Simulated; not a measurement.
Ga2As2O (slab)

```yaml
crystal:
  lattice:
    - [4.01370, 0.00000, 0.00000]
    - [-2.00685, 3.47597, 0.00000]
    - [0.00000, 0.00000, 21.54120]
  atoms:
    - { symbol: As, position: [0.00000, 0.00000, 0.18569] }
    - { symbol: Ga, position: [0.33333, 0.66667, 0.22372] }
    - { symbol: As, position: [0.33333, 0.66667, 0.34712] }
    - { symbol: Ga, position: [0.66667, 0.33333, 0.37794] }
    - { symbol: O, position: [0.66667, 0.77778, 0.49399] }
```

A point of a scan over the structure, not its minimum; not relaxed (largest force 0.9 eV/Å); PAW files of the earlier set (soft_1); spin-polarised.

These are results of an electronic-structure code, DFT PBE+D3(BJ), scalar-relativistic, plane waves, PAW, not measurements.

The density is the valence pseudo-density of a PAW calculation; it isn't the true density close to the nuclei.

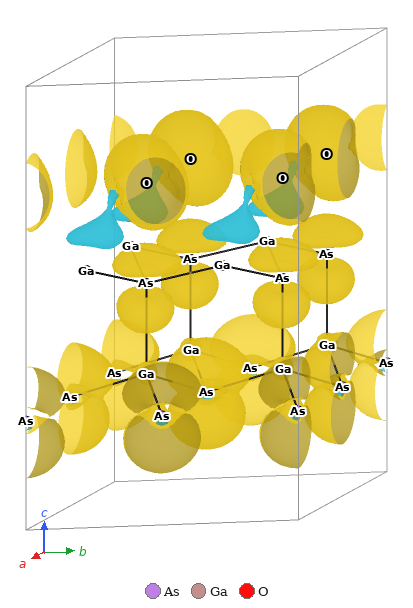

Figure 1. Isosurfaces of the spin density (up minus down) at +0.008 (yellow) and −0.008 e/Å³ (cyan), seen slightly off an axis. Sticks mark near contacts.

### Which atoms carry the moments, and with what signs?

The spin density sits on O: +1.6 μB in one cell of 5 atoms, with smaller moments on other sites: As (up to +0.10 μB): a single local moment. The cell of the calculation (5 atoms) carries 1.9 μB of net spin moment.

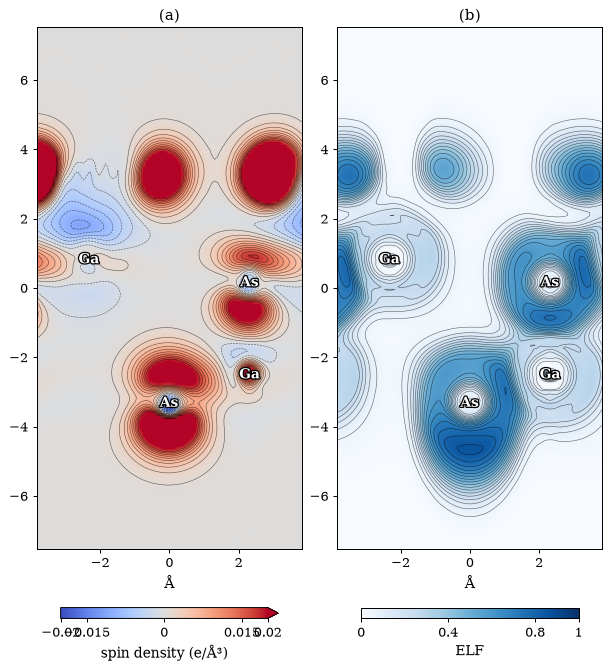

Figure 2. (a) spin density (up minus down); (b) electron localisation function on the (110) plane of the calculation cell, a cut from vacuum to vacuum.

### What do the fields say about this system?

- The section cuts through As and Ga sites.
- Atoms just off the plane (O, 0.9 Å away) can leave unmarked features too.
- Ga–As (2.46 Å): the ELF is about 0.70 at the midpoint.
- Ga–As (2.66 Å): the ELF is about 0.65 at the midpoint and 0.25 at its lowest between the atoms.
- The ELF also peaks beside As, away from the bonds: non-bonding electrons, paired or unpaired.

### Does the calculation make it a metal, or give it a gap?

It is gapless in this calculation (a metal or semimetal).

The PBE+D3(BJ) single point behind this (5 atoms in its input) took 3.9 min of wall time on one thread of Arm Neoverse V2, with a peak memory of 0.9 GiB. Command: `dft run input.yaml --threads 1 --pin off --max-ram 3072MiB --backend cpu --events-out ev --progress --plain --runs-dir out`. The host was shared, and the program was a development build.
